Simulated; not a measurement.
Run report: Pt, geometry relaxation (part 1 of 2)

The run: geometry relaxation of Pt (6 atoms in the cell). Method and program: DFT PBE+D3(BJ), scalar-relativistic, plane waves, PAW, no spin polarisation.

The structure derives from an entry of the Crystallography Open Database. It belongs to a series of runs on one base structure; here: film's bulk on the substrate's plane, third vector and atoms relaxed. Figures and captions count atoms from 1; the log counts them from 0 in places.

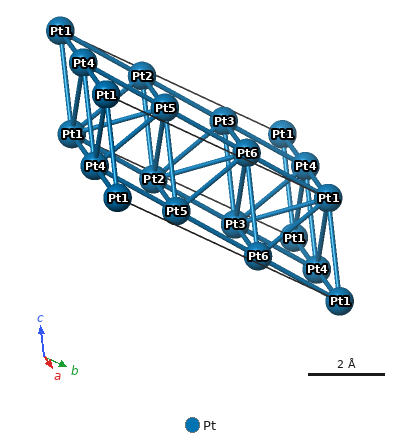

Fig. 1: The starting structure (ball-and-stick view of the cell of the calculation, seen slightly off an axis; atoms are numbered from 1 in the order of the input). Near neighbours in the crystal (not all of them lie inside the picture): Pt has 12 Pt at 2.63 to 2.79 Å.

The input:
```yaml
crystal:
  lattice:
    - [5.468436245, 0.0, 0.0]
    - [-2.7342181225, 7.8930078453, 0.0]
    - [-1.3671090613, -1.3155013075, 2.0486941617]
  atoms:
    - { symbol: Pt, position: [0.0, 0.0, 0.0] }
    - { symbol: Pt, position: [0.1666666667, 0.3333333333, 0.0] }
    - { symbol: Pt, position: [0.3333333333, 0.6666666667, 0.0] }
    - { symbol: Pt, position: [0.5, 0.0, 0.0] }
    - { symbol: Pt, position: [0.6666666667, 0.3333333333, 0.0] }
    - { symbol: Pt, position: [0.8333333333, 0.6666666667, 0.0] }
basis:
  ecutwfc: 420
kpoints:
  mp_grid: { grid: [7, 5, 17] }
hamiltonian:
  xc: pbe
  dispersion: d3bj
scf:
  occupations: { method: gaussian, width: 0.1 }
output:
  forces: true
  stress: true
  eigenvalues: true
relax:
  adjacent_minimum: "off"
  f_tol: 0.01
  max_steps: 50
  cell: { fix: [a, b, gamma], stress_tol: 0.1 }
```

Launch command:
```bash
dft run input.yaml --threads 8 --pin off --max-ram 20480MiB --backend cpu --events-out ev --progress --plain --runs-dir out
```

Output:
```
Engine: dft, x86_64-unknown-linux-gnu
Pseudopotentials: kind: paw
Pseudopotential: Pt, paw, valence charge 18, recommended cutoff 420 eV (normal), Pt.paw
Functional definition: PBE
  parameter kappa = 0.804
  parameter beta = 0.06672455060314922
  exchange = pbe_x(kappa = kappa, mu = beta*pi^2/3)
  correlation = pbe_c(beta = beta)
Crystal: 6 atoms, lattice volume = 88.427 Å³
Basis set: ecut = 420 eV, 1725 PW (Γ), exchange–correlation on 80×120×40 points (8 copies of the dense FFT grid, shifted against one another)
Bands: 65, of which v1, the nominal top of the filled ones, is band 54 counted from 1 (53 counted from 0)
Symmetry: 12 space group operations
Space group: Immm (ITA 71), of the structure as read, at distance tolerance 4.5e-5 Å
k-points: 298 of 595
Non-local potential: Pt, projectors of the file, l = 0: 3, l = 1: 2, l = 2: 2, l = 3: 1
PAW form: soft (Blöchl's): semilocal exchange-correlation on the pseudo side does not see the compensation charge
PAW one-centre angular grid: Pt, 590 points (default); XC on 64 Gauss nodes
Initial density: superposition of atomic densities (neutral atoms: chi_scale 0, normalization atom), corrected by the library's trained network
Initial wavefunctions: pseudopotential atomic-orbital guess
Functional: x = pbe(κ = 0.804, μ = 0.2195149727645171), c = pbe(β = 0.06672455060314922)
SCF iter   1: F=—  HF=-75142.406007 eV  |F-HF|=—  |Δ(HF+E_count)|=         —  Δρ=3.61e-3  dr2=2.39e-3  ethr=1.77e-3  ⟨swp⟩=5.2  Hψ=64458  notcnv=0  defer=388
preconditioner: auto → Kerker (q_TF=auto, 2.821 Å⁻¹)  [metal: Δε(μ)=0.000 eV  Ē_g=9.013 eV  σ=0.100 eV  W_gap=0.00  n_scr=32 (ndim 8)  ℏωp=30.6 eV  f_vac=0.000  D(μ)=10.20/eV (n_scr^D=136)]
SCF iter   2: F=—  HF=-75142.411058 eV  |F-HF|=—  |Δ(HF+E_count)|=   5.05e-3  Δρ=1.94e-3  dr2=6.58e-4  ethr=2.22e-6  ⟨swp⟩=3.4  Hψ=41704  notcnv=0  defer=406
SCF iter   3: F=—  HF=-75142.412149 eV  |F-HF|=—  |Δ(HF+E_count)|=   1.09e-3  Δρ=2.06e-4  dr2=1.03e-5  ethr=6.09e-7  ⟨swp⟩=2.0  Hψ=26435  notcnv=0  defer=406
SCF iter   4: F=—  HF=-75142.412124 eV  |F-HF|=—  |Δ(HF+E_count)|=   2.46e-5  Δρ=3.37e-5  dr2=5.56e-7  ethr=9.57e-9  ⟨swp⟩=2.1  Hψ=26934  notcnv=0  defer=406
iter 5 did not close the SCF: its close was put off for the readings that it lacked (scf_convergence_deferred on its scf_iter line)
SCF iter   5: F=-75142.412124 eV  HF=-75142.412124 eV  |F-HF|=3.81e-9  |Δ(HF+E_count)|=   1.63e-7  Δρ=8.01e-6  dr2=4.46e-8  ethr=5.15e-10  ⟨swp⟩=2.0  Hψ=26412  notcnv=0  defer=406
SCF iter   6: F=-75142.412124 eV  HF=-75142.412124 eV  |F-HF|=1.16e-10  |Δ(HF+E_count)|=   1.37e-9  Δρ=2.14e-6  dr2=2.88e-9  ethr=4.13e-11  ⟨swp⟩=6.2  Hψ=65657  notcnv=0
SCF 1 converged in 6 iterations: F = -75142.412124 eV  dr2 = 2.88e-9
  greatest PAW one-centre occupation: 1.000 electrons in one spin orbital (limit 2), on the Pt atom at site 5 (counted from 0), in its partial waves of l = 0
relax step   1: F+E_penalty+E_count = -75142.41212407 eV  Δ(F+E_penalty+E_count) = +0.000e0 eV  max|allowed force component| = 8.392e-27 eV/Å  Δτ_max = 0.0000 Å  P = +9.713 GPa  Ω = 88.427 Å³  fix = [a, b, gamma]  reactions: a +6.225, b +21.564 GPa; gamma -7.430 GPa/rad  (6 SCF iters, dr2 threshold 1.00e-7 eV, accepted)
Crystal: 6 atoms, lattice volume = 89.101 Å³
Basis set: ecut = 420 eV, 1737 PW (Γ), exchange–correlation on 80×120×40 points (8 copies of the dense FFT grid, shifted against one another)
Initial density: handed on by an earlier stage of this run
Initial wavefunctions: those handed on with the density
iter 1 solved again at ethr=3.47e-7 eV; its pass at ethr=3.10e-3 eV (dr2=3.75e-4 eV) is discarded
SCF iter   1: F=—  HF=-75142.411694 eV  |F-HF|=—  |Δ(HF+E_count)|=         —  Δρ=1.23e-3  dr2=4.21e-4  ethr=3.47e-7  ⟨swp⟩=2.2  Hψ=89701  notcnv=0
preconditioner: auto → Kerker (q_TF=auto, 2.817 Å⁻¹)  [metal: Δε(μ)=0.001 eV  Ē_g=8.938 eV  σ=0.100 eV  W_gap=0.01  n_scr=34 (ndim 8)  ℏωp=30.5 eV  f_vac=0.000  D(μ)=10.45/eV (n_scr^D=138)]
SCF iter   2: F=—  HF=-75142.411637 eV  |F-HF|=—  |Δ(HF+E_count)|=   5.68e-5  Δρ=6.65e-4  dr2=1.25e-4  ethr=3.47e-7  ⟨swp⟩=1.0  Hψ=19370  notcnv=0
SCF iter   3: F=—  HF=-75142.411620 eV  |F-HF|=—  |Δ(HF+E_count)|=   1.66e-5  Δρ=6.20e-5  dr2=1.68e-6  ethr=1.16e-7  ⟨swp⟩=2.6  Hψ=28404  notcnv=0
iter 4 did not close the SCF: its close was put off for the readings that it lacked (scf_convergence_deferred on its scf_iter line)
SCF iter   4: F=-75142.411621 eV  HF=-75142.411621 eV  |F-HF|=1.33e-8  |Δ(HF+E_count)|=   1.99e-7  Δρ=1.11e-5  dr2=5.05e-8  ethr=1.55e-9  ⟨swp⟩=2.7  Hψ=35705  notcnv=0
iter 5 did not close the SCF: its close was put off for the readings that it lacked (scf_convergence_deferred on its scf_iter line)
SCF iter   5: F=-75142.411621 eV  HF=-75142.411621 eV  |F-HF|=6.69e-10  |Δ(HF+E_count)|=   1.64e-8  Δρ=2.29e-6  dr2=3.44e-9  ethr=4.68e-11  ⟨swp⟩=1.6  Hψ=24363  notcnv=0
SCF iter   6: F=-75142.411621 eV  HF=-75142.411621 eV  |F-HF|=7.28e-11  |Δ(HF+E_count)|=  8.88e-10  Δρ=5.55e-7  dr2=1.89e-10  ethr=3.19e-12  ⟨swp⟩=1.0  Hψ=46355  notcnv=0
SCF 2 converged in 6 iterations: F = -75142.411621 eV  dr2 = 1.89e-10
relax step   2: F+E_penalty+E_count = -75142.41162059 eV  Δ(F+E_penalty+E_count) = +5.035e-4 eV  max|allowed force component| = 1.017e-26 eV/Å  Δτ_max = 0.0000 Å  P = +7.505 GPa  Ω = 89.101 Å³  energy of the carried Pulay correction = -3.355e-4 eV  fix = [a, b, gamma]  (6 SCF iters, dr2 threshold 6.00e-7 eV, rejected (line search))
Crystal: 6 atoms, lattice volume = 88.757 Å³
Basis set: ecut = 420 eV, 1731 PW (Γ), exchange–correlation on 80×120×40 points (8 copies of the dense FFT grid, shifted against one another)
iter 1 solved again at ethr=2.63e-7 eV; its pass at ethr=3.10e-3 eV (dr2=2.85e-4 eV) is discarded
SCF iter   1: F=—  HF=-75142.413363 eV  |F-HF|=—  |Δ(HF+E_count)|=         —  Δρ=6.16e-4  dr2=1.06e-4  ethr=2.63e-7  ⟨swp⟩=3.0  Hψ=80708  notcnv=0
preconditioner: auto → Kerker (q_TF=auto, 2.819 Å⁻¹)  [metal: Δε(μ)=0.000 eV  Ē_g=8.973 eV  σ=0.100 eV  W_gap=0.00  n_scr=32 (ndim 8)  ℏωp=30.5 eV  f_vac=0.000  D(μ)=10.32/eV (n_scr^D=136)]
SCF iter   2: F=—  HF=-75142.413357 eV  |F-HF|=—  |Δ(HF+E_count)|=   5.84e-6  Δρ=3.34e-4  dr2=3.14e-5  ethr=9.81e-8  ⟨swp⟩=1.0  Hψ=19370  notcnv=0
SCF iter   3: F=—  HF=-75142.413344 eV  |F-HF|=—  |Δ(HF+E_count)|=   1.30e-5  Δρ=3.06e-5  dr2=4.99e-7  ethr=2.91e-8  ⟨swp⟩=2.4  Hψ=27881  notcnv=0
SCF iter   4: F=—  HF=-75142.413344 eV  |F-HF|=—  |Δ(HF+E_count)|=   5.86e-7  Δρ=7.67e-6  dr2=2.39e-8  ethr=4.62e-10  ⟨swp⟩=2.2  Hψ=26161  notcnv=0
SCF iter   5: F=—  HF=-75142.413344 eV  |F-HF|=—  |Δ(HF+E_count)|=   6.23e-9  Δρ=1.41e-6  dr2=1.13e-9  ethr=2.21e-11  ⟨swp⟩=2.5  Hψ=29660  notcnv=0
SCF iter   6: F=-75142.413344 eV  HF=-75142.413344 eV  |F-HF|=1.46e-11  |Δ(HF+E_count)|=  4.37e-10  Δρ=3.05e-7  dr2=5.75e-11  ethr=1.00e-12  ⟨swp⟩=4.0  Hψ=60629  notcnv=0
SCF 3 converged in 6 iterations: F = -75142.413344 eV  dr2 = 5.75e-11
relax step   3: F+E_penalty+E_count = -75142.41334441 eV  Δ(F+E_penalty+E_count) = -1.220e-3 eV  max|allowed force component| = 1.900e-28 eV/Å  Δτ_max = 0.0000 Å  P = +8.615 GPa  Ω = 88.757 Å³  energy of the carried Pulay correction = -1.649e-4 eV  fix = [a, b, gamma]  reactions: a +5.240, b +20.633 GPa; gamma -7.111 GPa/rad  (6 SCF iters, accepted)
Initial wavefunctions: pseudopotential atomic-orbital guess (no wavefunctions were taken with the density)
iter 1 solved again at ethr=2.21e-8 eV; its pass at ethr=3.10e-3 eV (dr2=2.39e-5 eV) is discarded
SCF iter   1: F=—  HF=-75142.413506 eV  |F-HF|=—  |Δ(HF+E_count)|=         —  Δρ=1.32e-5  dr2=2.71e-8  ethr=2.21e-8  ⟨swp⟩=3.5  Hψ=110277  notcnv=0
preconditioner: auto → Kerker (q_TF=auto, 2.819 Å⁻¹)  [metal: Δε(μ)=0.000 eV  Ē_g=8.971 eV  σ=0.100 eV  W_gap=0.00  n_scr=32 (ndim 8)  ℏωp=30.5 eV  f_vac=0.000  D(μ)=10.32/eV (n_scr^D=136)]
SCF iter   2: F=—  HF=-75142.413507 eV  |F-HF|=—  |Δ(HF+E_count)|=   6.20e-7  Δρ=6.81e-6  dr2=6.48e-9  ethr=2.51e-11  ⟨swp⟩=2.1  Hψ=35188  notcnv=0
iter 3 did not close the SCF: its close was put off for the readings that it lacked (scf_convergence_deferred on its scf_iter line)
SCF iter   3: F=-75142.413507 eV  HF=-75142.413507 eV  |F-HF|=1.46e-11  |Δ(HF+E_count)|=   3.25e-9  Δρ=5.69e-7  dr2=6.65e-11  ethr=6.00e-12  ⟨swp⟩=2.1  Hψ=34608  notcnv=0
iter 4 did not close the SCF: its close was put off for the readings that it lacked (scf_convergence_deferred on its scf_iter line)
SCF iter   4: F=-75142.413507 eV  HF=-75142.413507 eV  |F-HF|=4.37e-11  |Δ(HF+E_count)|=  5.82e-11  Δρ=9.76e-8  dr2=3.88e-12  ethr=1.00e-12  ⟨swp⟩=1.0  Hψ=19370  notcnv=0
iter 5 did not close the SCF: its close was put off for the readings that it lacked (scf_convergence_deferred on its scf_iter line)
SCF iter   5: F=-75142.413507 eV  HF=-75142.413507 eV  |F-HF|=1.46e-11  |Δ(HF+E_count)|=    0.00e0  Δρ=2.02e-8  dr2=2.38e-13  ethr=1.00e-12  ⟨swp⟩=1.0  Hψ=19370  notcnv=0
iter 6 did not close the SCF: its close was put off for the readings that it lacked (scf_convergence_deferred on its scf_iter line)
SCF iter   6: F=-75142.413507 eV  HF=-75142.413507 eV  |F-HF|=4.37e-11  |Δ(HF+E_count)|=  1.46e-11  Δρ=5.15e-9  dr2=2.06e-14  ethr=1.00e-12  ⟨swp⟩=1.0  Hψ=19370  notcnv=0
SCF iter   7: F=-75142.413507 eV  HF=-75142.413507 eV  |F-HF|=1.46e-11  |Δ(HF+E_count)|=  4.37e-11  Δρ=1.06e-9  dr2=6.01e-16  ethr=1.00e-12  ⟨swp⟩=1.0  Hψ=40023  notcnv=0
SCF 4 converged in 7 iterations: F = -75142.413507 eV  dr2 = 6.01e-16
relax step   4: F+E_penalty+E_count = -75142.41350652 eV  Δ(F+E_penalty+E_count) = -1.621e-4 eV  max|allowed force component| = 1.991e-28 eV/Å  Δτ_max = 0.0000 Å  P = +8.613 GPa  Ω = 88.757 Å³  fix = [a, b, gamma]  reactions: a +5.238, b +20.631 GPa; gamma -7.111 GPa/rad  stress off target by 5.63e-2 GPa on what of the cell is left free  SCF on the basis re-selected at this cell (its energy is not comparable with the rows above)  (7 SCF iters)
```

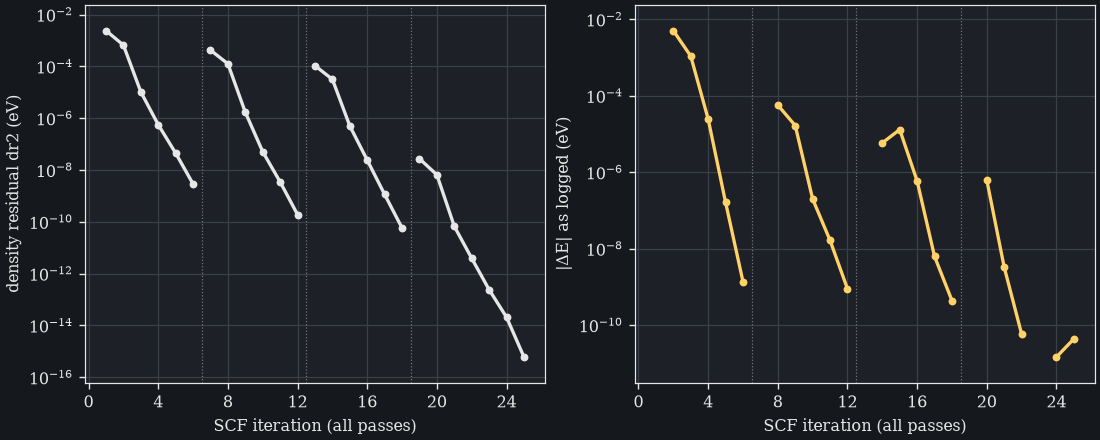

Fig. 2: Convergence of the self-consistent field: density residual dr2 and size of the energy change against the SCF iteration. The dotted lines part the SCF passes of the relaxation: geometry steps, rejected trials and re-solves on a re-selected basis. The passes take 6, 6, 6 and 7 iterations.

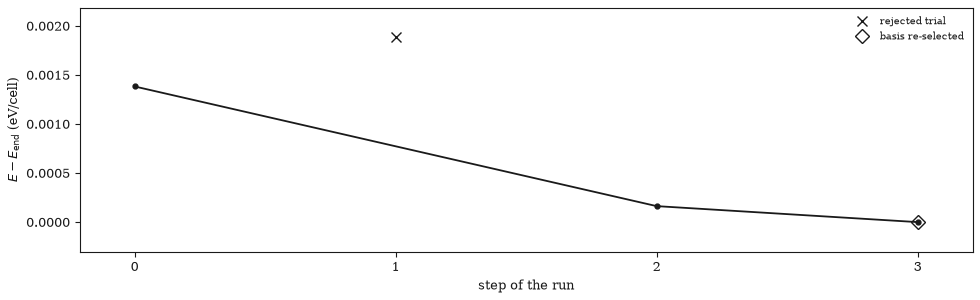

Fig. 3: Progress of the relaxation, step by step (the first geometry is step 0 here and step 1 in the log). No atom moves by more than 0.005 Å relative to the cell. Over 2 geometry steps the energy falls by 1.2 meV per cell of the calculation. All forces vanish by symmetry, so only the cell relaxes. The pressure goes from 9.71 to 8.61 GPa. The line search rejected the trial step at point 1 (counted from 0) and went back. A last SCF at the same geometry on a re-selected plane-wave basis shifts the energy by −0.2 meV per cell of the calculation.

Timing: the PBE+D3(BJ) cell relaxation behind this (6 atoms in its input) needed 83 s of wall time on 8 threads of Intel Xeon at 2.5 GHz (Skylake/Cascade Lake), with a peak memory of 1.5 GiB. The host was shared, and the program was a development build.
